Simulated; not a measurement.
# Angle-resolved view of trilayer HfSeS, part 5 of 5

How far below the vacuum do the levels of trilayer HfSeS lie, and where along the normal do they sit?

DFT, PBEsol, plane-wave PAW, default files, scalar-relativistic (the session's first sound run).

So far, upper vacuum level less the lowest empty level (Kohn–Sham affinity) (eV): step 3 (relaxing the atoms, PBEsol) 5.11; step 4 (layer-resolved bands, DOS and potential, PBEsol) 5.09; step 5 (with spin–orbit coupling, PBEsol spin-orbit) 5.07; step 6 (a slab without images along the normal, PBEsol) 5.09.

**7. Maps in the surface zone**

Analysers record intensity over the zone at fixed energy, so the same weights are taken on a square grid of wave vectors.

Contents of input.yaml:

```yaml
crystal:
  lattice:
    - [3.7020407659, 0.0, 0.0]
    - [-1.8510203829, 3.2060613491, 0.0]
    - [0.0, 0.0, 30.538820906]
  atoms:
    - { symbol: Se, position: [0.3333333333, 0.6666666667, 0.7342872456] }
    - { symbol: Hf, position: [0.0, 0.0, 0.682135633] }
    - { symbol: S, position: [0.6666666667, 0.3333333333, 0.6375460022] }
    - { symbol: Se, position: [0.3333333333, 0.6666666667, 0.5482852394] }
    - { symbol: Hf, position: [0.0, 0.0, 0.4962897019] }
    - { symbol: S, position: [0.6666666667, 0.3333333333, 0.4517646985] }
    - { symbol: Se, position: [0.3333333333, 0.6666666667, 0.3625175343] }
    - { symbol: Hf, position: [0.0, 0.0, 0.3103896954] }
    - { symbol: S, position: [0.6666666667, 0.3333333333, 0.2657862158] }
kpoints:
  mp_grid: { grid: [12, 12, 1] }
scf:
  occupations: { method: fermi_dirac, width: 0.02 }
  n_extra_bands: 12
hamiltonian:
  xc: pbesol
  pseudopotentials: { kind: paw }
output:
  forces: true
  write_potential: true
  volumetric_format: []
  eigenstates:
    kpoints:
      - [0.2841243, -0.2620287, 0.0]
      - [0.3437806, -0.2918568, 0.0]
      - [0.4034369, -0.321685, 0.0]
      - [0.4630932, -0.3515131, 0.0]
      - [-0.4772505, -0.3813413, 0.0]
      - [-0.4175941, -0.4111694, 0.0]
      # [... 162 more points ...]
      - [-0.0596563, 0.0298282, 0.0]
      - [0.0, 0.0, 0.0]
    e_range: [-3.0, 1.5]
    unfold:
      supercell_matrix: [[1, 0, 0], [0, 1, 0], [0, 0, 1]]
      layers:
        axis: 3
        edges: [0.134805, 0.340105, 0.42559, 0.574483, 0.659841, 0.865268]
efield:
  axis: 3
  dipole_correction: true
```

On the command line:

```bash
dft run input.yaml --threads 4 --pin off --max-ram 14336MiB --backend cpu --events-out ev --progress --plain --runs-dir out
```

Numbers of over 12 decimals in the logs are rounded to 6 here.

Log:

```text
[...]
Crystal: 9 atoms, lattice volume = 362.464 Å³
Basis set: ecut = 420 eV, 7099 PW (Γ), exchange–correlation on 50×50×432 points (8 copies of the dense FFT grid, shifted against one another)
Bands: 84, of which v1, the nominal top of the filled ones, is band 72 counted from 1 (71 counted from 0)
Symmetry: 6 space group operations
[...]
k-points: 19 of 144 (time reversal used)
[...]
SCF iter   1: F=—  HF=-65734.347889 eV  |F-HF|=—  |Δ(HF+E_count)|=         —  Δρ=3.54e-3  dr2=9.66e-2  ethr=1.77e-3  p=-0.009 e·Å  D=-4.36e-3 V/Å  ΔV_dip=0.13 eV  dr2_dipole=6.45e-4  V_vac-E_F(+/−)=5.51/5.38 eV  ⟨swp⟩=7.3  Hψ=5694  notcnv=0  defer=4
[...]
SCF iter   9: F=-65734.329350 eV  HF=-65734.329350 eV  |F-HF|=2.93e-8  |Δ(HF+E_count)|=   3.45e-7  Δρ=2.51e-6  dr2=5.24e-8  ethr=6.94e-11  p=-0.004 e·Å  D=-2.09e-3 V/Å  ΔV_dip=0.06 eV  dr2_dipole=2.31e-9  V_vac-E_F(+/−)=5.47/5.41 eV  ⟨swp⟩=17.6  Hψ=13466  notcnv=0
SCF 1 converged in 9 iterations: F = -65734.329350 eV  dr2 = 5.24e-8
[...]
SCF converged after 9 iterations
Free energy (F): -65734.329350 eV
[...]
Internal energy: -65734.329350 eV  (E = F + TS)
E sigma→0 (E₀):  -65734.329350 eV
Fermi energy:    3.797976 eV
Dipole field:    D = -0.002141 V/Å  (p = -0.004290 e·Å, saw-weighted, corrected)
Work function:   Φ+ = 5.4702 eV   Φ− = 5.4048 eV
[...]
--- Forces (eV/Å), atoms counted from 1 ---
  atom   1  Se     0.00000000    -0.00000000     0.09828759
  atom   2  Hf     0.00000000     0.00000000     0.05739847
  atom   3  S      0.00000000     0.00000000     0.03090015
  atom   4  Se     0.00000000    -0.00000000     0.01681410
  atom   5  Hf    -0.00000000     0.00000000    -0.01750329
  atom   6  S     -0.00000000     0.00000000     0.00056646
  atom   7  Se     0.00000000    -0.00000000    -0.02552165
  atom   8  Hf     0.00000000     0.00000000    -0.09399229
  atom   9  S      0.00000000     0.00000000    -0.06693890
  max |Σ_I F_I| component: 1.06e-5 eV/Å
--- Band table (eV; the first three rows and the last of 19) ---
  k-point 0: bands = [... 68 lower, 3.3517, 3.3517, 3.4353, 3.4353, 4.9198, 4.9198, 4.9557, 4.9557, ... 8 higher]
  k-point 1: bands = [... 68 lower, 2.9813, 3.1197, 3.2174, 3.3365, 4.9465, 4.9952, 5.0281, 5.1922, ... 8 higher]
  k-point 2: bands = [... 68 lower, 2.7122, 2.7811, 2.8201, 3.2096, 4.7920, 4.8433, 4.8689, 5.7299, ... 8 higher]
  k-point 18: bands = [... 68 lower, 1.3795, 1.4962, 1.5040, 1.5567, 5.5273, 5.6231, 5.6894, 6.1966, ... 8 higher]
```

It took 3.1 min on 4 threads of Arm Neoverse V2, shared host; peak memory 2.7 GiB.

Numbers from this step:

```
free energy                                                         : -65734.3293 eV
Fermi energy                                                        : 3.798 eV
upper vacuum level less the lowest empty level (Kohn–Sham affinity) : 5.091 eV
```

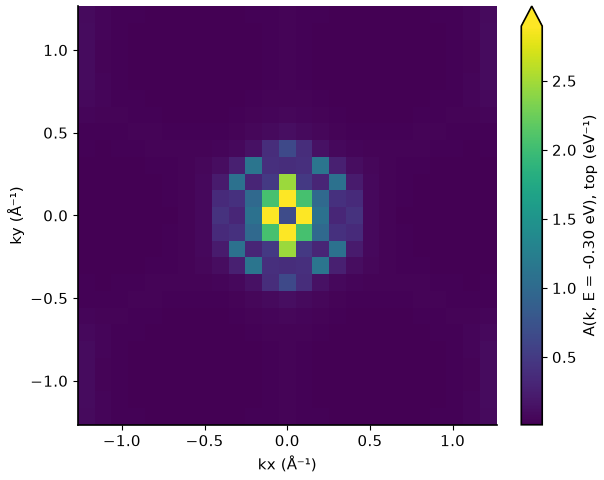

A(k, E = -0.30 eV), top over kx and ky. Zero: valence-band maximum; centre [0, 0, 0]; axes [1, 0, 0], [0, 1, 0].

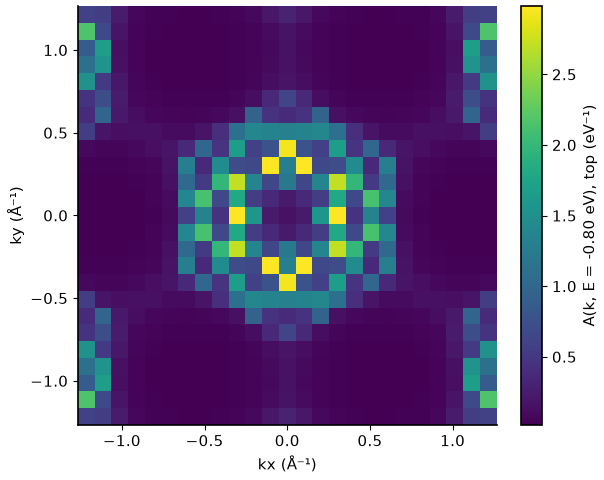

A(k, E = -0.80 eV), top over kx and ky. Zero: valence-band maximum; centre [0, 0, 0]; axes [1, 0, 0], [0, 1, 0].

Levels are drawn here with a half width of 0.05 eV, so heights of A(k,E) don't compare between steps with other widths.

In the map at -0.30 eV the intensity peaks 0.10 Å⁻¹ from the map's centre (the map runs past the first zone), and 3 % of the points pass 30 % of that peak; the grid step of 0.10 Å⁻¹ is coarse against sharp contours.

**8. Results**

| Property | Result |
| --- | --- |
| ionisation potential | 5.83 eV (upper face; lower face 5.77 eV) |
| electron affinity (Kohn–Sham) | 5.09 eV (slab's lowest empty level against the upper vacuum) |
| Hf 5d centre of the filled part above −10 eV, from the plotted curve, middle | -2.95 eV |

The valence top of trilayer HfSeS lies 5.83 eV (upper face; lower face 5.77 eV) below the vacuum and the lowest empty level 5.09 eV below the vacuum of the upper face without spin–orbit coupling (5.68 and 5.07 eV with it). The gap on the path is indirect, from Γ to M; with spin–orbit coupling it is indirect, from Γ to M, 0.61 eV. At 21.2 eV the valence spectrum has its highest listed peaks within 10.4 eV at 1.5 eV (Se 4p), 2.9 eV (mixed, Hf 5d leading) and 3.8 eV (mixed, Se 4p leading). At 1486.7 eV the valence spectrum has its highest listed peak within 13 eV at 12.2 eV (Hf 4f). The shell named is the one with most of the intensity, cross sections included, not always the one with most states there. In the main run, from 1486.7 eV towards hard X-rays the Se 4s share grows by 11 points, as its cross section falls more slowly with photon energy than those of the shells it gains on. With spin-orbit coupling on, the ionisation potential moves from 5.83 to 5.68 eV. With Coulomb interaction cut along the normal, the ionisation potential stays within 0.02 eV. The structure comes from a computed Materials Project entry, not from a measurement. The in-plane lattice is the parent's, not this functional's own, and band edges are sensitive to such strain. Semilocal functionals put filled localised shells such as Hf 4f too near the top of the filled states. The affinity uses the Kohn–Sham gap, which is too small, so the true affinity is lower and the true ionisation potential usually higher.

[Logs are printed without paths, hosts, clocks, repeated set-up lines and the standing remarks that a program may print on its own settings, such as how far it seeks lower states.]

[Hosts, paths, dates, database ids (printed as entryN), source tags and the programs' standing remarks are cut or masked in the printed files.]

[Maps of the electrostatic potential energy from the program leave out the sawtooth potential of an applied field or a dipole correction, so their vacuum need not be flat; work functions include it.]
